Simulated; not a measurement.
**Sn2Ir: single-point calculation**

System: Sn2Ir (Fm-3m, 3 atoms in the cell).
Method: DFT PBE, spin-orbit coupling, plane waves, PAW.

The structure derives from an entry of the Crystallography Open Database. It belongs to a series of runs on one base structure; here: volume × 1.05, atoms carried along. Figures and captions count atoms from 1; the log counts them from 0 in places.

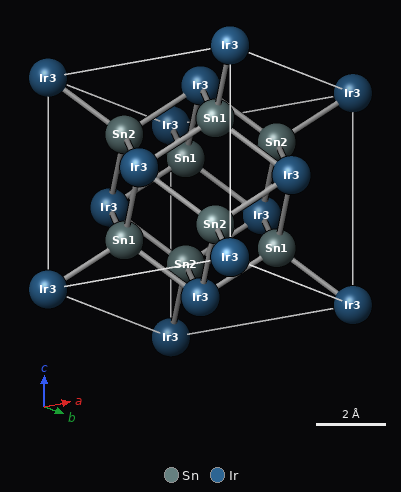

The structure as given in the input (ball-and-stick view of the cell 4 times as large as that of the calculation, set on its symmetry axes, seen at an oblique angle; atoms are numbered from 1 in the order of the input). An atom can appear more than once, as a periodic image.

## Input
```yaml
crystal:
  lattice:
    - [0.0, 3.2209608708, 3.2209608708]
    - [3.2209608708, 0.0, 3.2209608708]
    - [3.2209608708, 3.2209608708, 0.0]
  atoms:
    - { symbol: Sn, position: [0.25, 0.25, 0.25] }
    - { symbol: Sn, position: [0.75, 0.75, 0.75] }
    - { symbol: Ir, position: [0.0, 0.0, 0.0] }
basis:
  ecutwfc: 420
  ecutrho_ratio: 4
kpoints:
  mp_grid: { grid: [6, 6, 6] }
hamiltonian:
  xc: pbe
scf:
  occupations: { method: gaussian, width: 0.05 }
output:
  forces: true
  stress: true
  eigenvalues: true
  populations: true
  topological_invariants: true
magnetization:
  noncollinear: true
  spin_orbit: true
```

Launch command:
```bash
dft run input.yaml --threads 4 --pin off --max-ram 9216MiB --backend cpu --events-out ev --progress --plain --runs-dir out
```

## What the program printed
```
band count auto-derived: 68 (N_el = 45.0; filled up to band 45; 54 without output.topological_invariants, output.pair_interaction, output.eigenstates.de_dk, output.active_space.bands or, under a hybrid functional, output.transmission)
Engine: dft, aarch64-unknown-linux-gnu
Pseudopotentials: kind: paw_fr
Pseudopotential: Sn, paw_fr, valence charge 14, recommended cutoff 420 eV (normal), Sn.paw#standard-fr
Pseudopotential: Ir, paw_fr, valence charge 17, recommended cutoff 420 eV (normal), Ir.paw#standard-fr
Functional definition: PBE
  parameter kappa = 0.804
  parameter beta = 0.06672455060314922
  exchange = pbe_x(kappa = kappa, mu = beta*pi^2/3)
  correlation = pbe_c(beta = beta)
non-collinear run that drives no moment, with spin-orbit: no starting moment large enough to seed its density (crystal.atoms[].spin), no starting occupations that ask for one, no magnetisation constraint and no magnetic field, so the semilocal B_xc is pinned to zero
Crystal: 3 atoms, lattice volume = 66.832 Å³
Basis set: ecut = 420 eV, 1291 PW (Γ), exchange–correlation on 64×64×64 points (8 copies of the dense FFT grid, shifted against one another)
Bands: 68, of which v1, the nominal top of the filled ones, is band 45 counted from 1 (44 counted from 0)
Symmetry: 48 space group operations + 48 with time reversal
Magnetic group: BNS 225.117 (UNI 1619), of the structure as read, at distance tolerance 4.1e-5 Å
k-points: 16 of 216
Projection manifold: j_resolved (fully-relativistic pseudo-atomic orbitals)
Non-local potential: Sn, projectors of the file, l = 0: 2, l = 1: 4, l = 2: 4, l = 3: 4
Non-local potential: Ir, projectors of the file, l = 0: 3, l = 1: 4, l = 2: 4, l = 3: 2
PAW form: soft (Blöchl's): semilocal exchange-correlation on the pseudo side does not see the compensation charge
PAW one-centre angular grid: Sn, 590 points (default); XC on 64 Gauss nodes
PAW one-centre angular grid: Ir, 590 points (default); XC on 64 Gauss nodes
Initial density: superposition of atomic densities (chi_scale 0.1, normalization cell, long waves kept (reshape's long-wave potential 0.00 eV rms))
Initial wavefunctions: pseudopotential atomic-orbital guess
Functional: x = pbe(κ = 0.804, μ = 0.2195149727645171), c = pbe(β = 0.06672455060314922)
SCF iter   1: F=—  HF=-24021.035628 eV  |F-HF|=—  |Δ(HF+E_count)|=         —  Δρ=3.50e-2  dr2=1.48e0  dr2_m=0.00e0 (ungated)  ethr=3.10e-3  |M|=0.00e0 ∫|m|=0.00e0 μB  |m|>n=0.0e0 m-floor=0.0e0 τ_xc=0.0e0  β_m=0.30  ⟨swp⟩=6.0  Hψ=2443  notcnv=0  defer=144
preconditioner: auto → none  [insulator: Δε(μ)=0.260 eV  Ē_g=20.594 eV  σ=0.050 eV  W_gap=0.92  n_scr=14 (ndim 8)  ℏωp=27.6 eV  f_vac=0.004  D(μ)=0.96/eV (n_scr^D=0)  ε∞_Penn≈2.8]
SCF iter   2: F=—  HF=-24020.770988 eV  |F-HF|=—  |Δ(HF+E_count)|=   2.65e-1  Δρ=2.94e-2  dr2=4.80e-1  dr2_m=0.00e0 (ungated)  ethr=3.10e-3  |M|=0.00e0 ∫|m|=0.00e0 μB  |m|>n=0.0e0 m-floor=0.0e0 τ_xc=0.0e0  β_m=0.31  ⟨swp⟩=2.0  Hψ=690  notcnv=0  defer=286
SCF iter   3: F=—  HF=-24020.698951 eV  |F-HF|=—  |Δ(HF+E_count)|=   7.20e-2  Δρ=1.50e-2  dr2=1.40e-1  dr2_m=0.00e0 (ungated)  ethr=1.07e-3  |M|=0.00e0 ∫|m|=0.00e0 μB  |m|>n=0.0e0 m-floor=0.0e0 τ_xc=0.0e0  β_m=0.39  ⟨swp⟩=2.0  Hψ=552  notcnv=0  defer=282
SCF iter   4: F=—  HF=-24020.672085 eV  |F-HF|=—  |Δ(HF+E_count)|=   2.69e-2  Δρ=3.99e-3  dr2=5.74e-3  dr2_m=0.00e0 (ungated)  ethr=3.12e-4  |M|=0.00e0 ∫|m|=0.00e0 μB  |m|>n=0.0e0 m-floor=0.0e0 τ_xc=0.0e0  β_m=0.54  ⟨swp⟩=2.1  Hψ=667  notcnv=0  defer=276
SCF iter   5: F=—  HF=-24020.672758 eV  |F-HF|=—  |Δ(HF+E_count)|=   6.72e-4  Δρ=6.45e-4  dr2=1.30e-4  dr2_m=0.00e0 (ungated)  ethr=1.28e-5  |M|=0.00e0 ∫|m|=0.00e0 μB  |m|>n=0.0e0 m-floor=0.0e0 τ_xc=0.0e0  β_m=0.58  ⟨swp⟩=1.8  Hψ=504  notcnv=0  defer=276
SCF iter   6: F=—  HF=-24020.672812 eV  |F-HF|=—  |Δ(HF+E_count)|=   5.38e-5  Δρ=6.64e-5  dr2=1.41e-6  dr2_m=0.00e0 (ungated)  ethr=2.90e-7  |M|=0.00e0 ∫|m|=0.00e0 μB  |m|>n=0.0e0 m-floor=0.0e0 τ_xc=0.0e0  β_m=0.79  ⟨swp⟩=2.3  Hψ=642  notcnv=0  defer=276
SCF iter   7: F=—  HF=-24020.672814 eV  |F-HF|=—  |Δ(HF+E_count)|=   1.99e-6  Δρ=8.59e-6  dr2=4.04e-8  dr2_m=0.00e0 (ungated)  ethr=2.22e-10  |M|=0.00e0 ∫|m|=0.00e0 μB  |m|>n=0.0e0 m-floor=0.0e0 τ_xc=0.0e0  β_m=0.83  ⟨swp⟩=11.9  Hψ=3184  notcnv=0
SCF iter   8: F=-24020.672814 eV  HF=-24020.672814 eV  |F-HF|=1.03e-9  |Δ(HF+E_count)|=   4.19e-8  Δρ=8.35e-7  dr2=3.62e-10  dr2_m=0.00e0 (ungated)  ethr=8.98e-11  |M|=0.00e0 ∫|m|=0.00e0 μB  |m|>n=0.0e0 m-floor=0.0e0 τ_xc=0.0e0  ⟨swp⟩=2.9  Hψ=1787  notcnv=0
Converged-ψ floor refinement (derivative, response, wavefunction or occupation consumer): ⟨swp⟩=6.9  Hψ=4307  notcnv=0
SCF 1 converged in 8 iterations: F = -24020.672814 eV  dr2 = 3.62e-10
  greatest PAW one-centre occupation: 1.000 electrons in one spin orbital (limit 2), on the Ir atom at site 2 (counted from 0), in its partial waves of l = 0
```

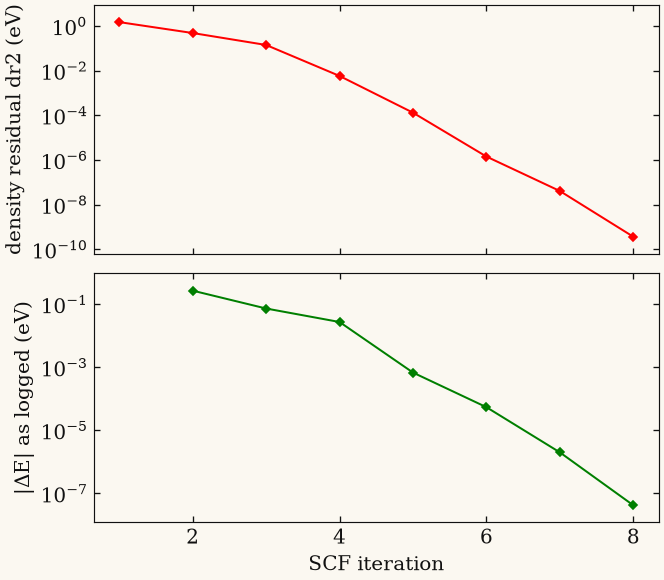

Convergence of the self-consistent field: density residual dr2 and size of the energy change against the SCF iteration. The residual falls at every step.

```
SCF converged after 8 iterations
Magnetization: |M| = 0.0000 μB,  M = (+0.0000, +0.0000, +0.0000) μB
Absolute magnetization: 0.0000 μB (∫|m|)
  site 0: m = (+0.0000, +0.0000, +0.0000) μB, |m| = 0.0000 μB  (R = 1.15 Å)
  site 1: m = (+0.0000, +0.0000, +0.0000) μB, |m| = 0.0000 μB  (R = 1.15 Å)
  site 2: m = (+0.0000, +0.0000, +0.0000) μB, |m| = 0.0000 μB  (R = 1.15 Å)
Free energy (F): -24020.672814 eV
Harris-Foulkes:  -24020.672814 eV  (|F-HF|=1.03e-9)
Internal energy: -24020.671609 eV  (E = F + TS)
E sigma→0 (E₀):  -24020.672211 eV
Entropy (-TS):   -0.001205 eV (-0.402 meV/atom)
Fermi energy:    13.967311 eV
--- Per-component energies (eV) ---
  E_band       = -343.435263
  E_kinetic    = 998.939074
  E_local      = -3370.429858  (includes V_loc(G=0)·N_el)
  E_nonlocal   = 2.427019
  E_hartree    = 1733.424821
  E_xc         = -1032.423911
  E_vxc        = -491.465130  (∫ρ·V_xc dr)
  E_paw        = -17532.279652  (= ΣΔE_a)
  E_vpaw       = -949.756474  (= ΣTr[D̂ρ^β])
  E_aug_tail   = 0.000058  (compensation charges beyond the density's cutoff)
  E_ewald      = -4820.329160
  E_smearing   = -0.001205  (= −TS)
  E_closure    = -0.000000  (closes the sum)
  Σ components = -24020.672814   (vs F -24020.672814, Δ=0.00e0)
--- Forces (eV/Å), atoms counted from 1 ---
  atom   1  Sn     0.00000000     0.00000000     0.00000000
  atom   2  Sn     0.00000000    -0.00000000     0.00000000
  atom   3  Ir    -0.00000000    -0.00000000     0.00000000
  max |Σ_I F_I| component: 4.63e-17 eV/Å
--- Stress (GPa, compression-positive) ---
       -0.746020      -0.000000       0.000000
       -0.000000      -0.746020       0.000000
        0.000000       0.000000      -0.746020
  P = ⅓ Tr σ = -0.7460 GPa (-7.460 kbar)
--- Band table (eV; the first three rows and the last of 16) ---
  k-point 0: bands = ["-77.3920", "-77.3920", "-44.3300", "-44.3300", "-30.8473", "-30.8473", "-30.8473", "-30.8473", "-8.0490", "-8.0490", "-8.0490", "-8.0490", "-7.9904", "-7.9904", "-7.9904", "-7.9904", "-7.0553", "-7.0553", "-7.0407", "-7.0407", "-7.0407", "-7.0407", "-6.9037", "-6.9037", "-6.8746", "-6.8746", "-6.8746", "-6.8746", "2.7430", "2.7430", "9.6348", "9.6348", "9.6348", "9.6348", "9.7848", "9.7848", "11.4964", "11.4964", "11.9139", "11.9139", "11.9139", "11.9139", "16.3494", "16.3494", "17.6387", "17.6387", "17.6387", "17.6387", "17.7236", "17.7236", "17.8092", "17.8092", "17.8092", "17.8092", "18.1956", "18.1956", "18.5974", "18.5974", "18.5974", "18.5974", "19.4805", "19.4805", "22.2939", "22.2939", "23.8562", "23.8562", "23.8562", "23.8562"]
  k-point 1: bands = ["-77.3920", "-77.3920", "-44.3300", "-44.3300", "-30.8476", "-30.8476", "-30.8473", "-30.8473", "-8.0420", "-8.0420", "-8.0405", "-8.0405", "-7.9940", "-7.9940", "-7.9914", "-7.9914", "-7.0461", "-7.0461", "-7.0331", "-7.0331", "-7.0325", "-7.0325", "-6.9116", "-6.9116", "-6.8912", "-6.8912", "-6.8891", "-6.8891", "3.0696", "3.0696", "8.6087", "8.6087", "9.7571", "9.7571", "9.9190", "9.9190", "11.6793", "11.6793", "11.8665", "11.8665", "12.7546", "12.7546", "14.4511", "14.4511", "15.7997", "15.7997", "16.3528", "16.3528", "17.3750", "17.3750", "17.9775", "17.9775", "17.9776", "17.9776", "18.9842", "18.9842", "19.2957", "19.2957", "19.6928", "19.6928", "22.2824", "22.2824", "23.7609", "23.7609", "24.5523", "24.5523", "24.6035", "24.6035"]
  k-point 2: bands = ["-77.3920", "-77.3920", "-44.3301", "-44.3301", "-30.8482", "-30.8482", "-30.8474", "-30.8474", "-8.0253", "-8.0253", "-8.0234", "-8.0234", "-8.0006", "-8.0006", "-7.9960", "-7.9960", "-7.0193", "-7.0193", "-7.0109", "-7.0109", "-7.0083", "-7.0083", "-6.9377", "-6.9377", "-6.9309", "-6.9309", "-6.9257", "-6.9257", "3.9951", "3.9951", "7.1221", "7.1221", "9.9710", "9.9710", "10.3160", "10.3160", "11.3991", "11.3991", "11.9592", "11.9592", "12.1116", "12.1116", "14.2702", "14.2702", "14.5997", "14.5997", "14.9403", "14.9403", "16.5702", "16.5702", "17.8252", "17.8252", "18.0310", "18.0310", "20.1216", "20.1216", "21.0343", "21.0343", "21.5131", "21.5131", "25.4807", "25.4807", "25.9792", "25.9792", "26.1976", "26.1976", "26.5856", "26.5856"]
  k-point 15: bands = ["-77.3920", "-77.3920", "-44.3301", "-44.3301", "-30.8485", "-30.8485", "-30.8479", "-30.8479", "-8.0398", "-8.0398", "-8.0290", "-8.0290", "-7.9938", "-7.9938", "-7.9882", "-7.9882", "-7.0338", "-7.0338", "-7.0152", "-7.0152", "-6.9946", "-6.9946", "-6.9562", "-6.9562", "-6.9323", "-6.9323", "-6.8972", "-6.8972", "6.0964", "6.0964", "6.7098", "6.7098", "8.1852", "8.1852", "9.7062", "9.7062", "11.1842", "11.1842", "11.2191", "11.2191", "11.7747", "11.7747", "12.2003", "12.2003", "13.0366", "13.0366", "15.9509", "15.9509", "18.2022", "18.2022", "18.6095", "18.6095", "20.8842", "20.8842", "21.1572", "21.1572", "22.8826", "22.8826", "24.0926", "24.0926", "24.8505", "24.8505", "25.7087", "25.7087", "26.0014", "26.0014", "26.6417", "26.6417"]
--- Löwdin populations: 3 sites ---
  site symbol       q [e]
     0     Sn     13.9163
     1     Sn     13.9163
     2     Ir     16.9316
  spilling = 0.005240 (of n_electrons = 45.000000)
--- Topological invariants of the lowest 45 bands, as many as the electrons (of this functional, at the state reached) ---
  no Z2 indices: the filled and the empty bands touch
  bands 45 and 46 are not found separated in these cells of the mesh, within one of each symmetry-equivalent set of those that the search began with, neighbours on one line: 28
    smallest gap kept 0 eV, known to 1.0e-4 eV, at k = (0.3333, 0.3333, 0.5000) in reciprocal vectors, cells: 28
  smallest direct gap kept (no minimum is searched for): 0 eV, known to 1.0e-4 eV, at k = (0.0000, 0.0000, 0.0000) in reciprocal vectors
  plane       ν
  k1 = 0      –   in a cell that reaches it, or an image of one, bands 45 and 46 touch: smallest gap kept 0 eV, known to 1.0e-4 eV, at k = (0.0000, 0.0000, 0.0000) in reciprocal vectors
  k1 = 1/2    –   in a cell that reaches it, or an image of one, bands 45 and 46 touch: smallest gap kept 0 eV, known to 1.0e-4 eV, at k = (0.0000, 0.0000, 0.5000) in reciprocal vectors
  k2 = 0      –   in a cell that reaches it, or an image of one, bands 45 and 46 touch: smallest gap kept 0 eV, known to 1.0e-4 eV, at k = (0.0000, 0.0000, 0.0000) in reciprocal vectors
  k2 = 1/2    –   in a cell that reaches it, or an image of one, bands 45 and 46 touch: smallest gap kept 0 eV, known to 1.0e-4 eV, at k = (0.0000, 0.0000, 0.5000) in reciprocal vectors
  k3 = 0      –   in a cell that reaches it, or an image of one, bands 45 and 46 touch: smallest gap kept 0 eV, known to 1.0e-4 eV, at k = (0.0000, 0.0000, 0.0000) in reciprocal vectors
  k3 = 1/2    –   in a cell that reaches it, or an image of one, bands 45 and 46 touch: smallest gap kept 0 eV, known to 1.0e-4 eV, at k = (0.0000, 0.0000, 0.5000) in reciprocal vectors
```

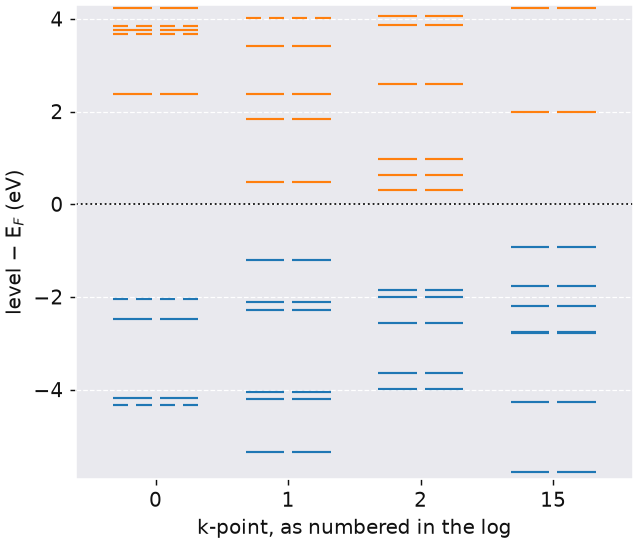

Kohn–Sham levels near the Fermi level (dotted) at the few k-points that the log prints; levels within 0.02 eV of each other stand side by side. The system is metallic on the full mesh.

## Key numbers

```csv
quantity,value
outcome,converged
space group (tolerance 0.01 Å),Fm-3m (225)
electrons treated,45
free energy,−24020.6728 eV
Fermi energy,13.967 eV
gap on the k-point mesh,none (metallic)
net moment of the cell,0.00 μB
integrated absolute moment,0.00 μB
pressure,−0.75 GPa
largest force (length of the vector),under 0.001 eV/Å
hardware,"4 threads of Arm Neoverse V2, 24 GiB of memory available, shared host"
wall time,5.4 s (CPU time 19 s)
peak memory,0.68 GiB
```
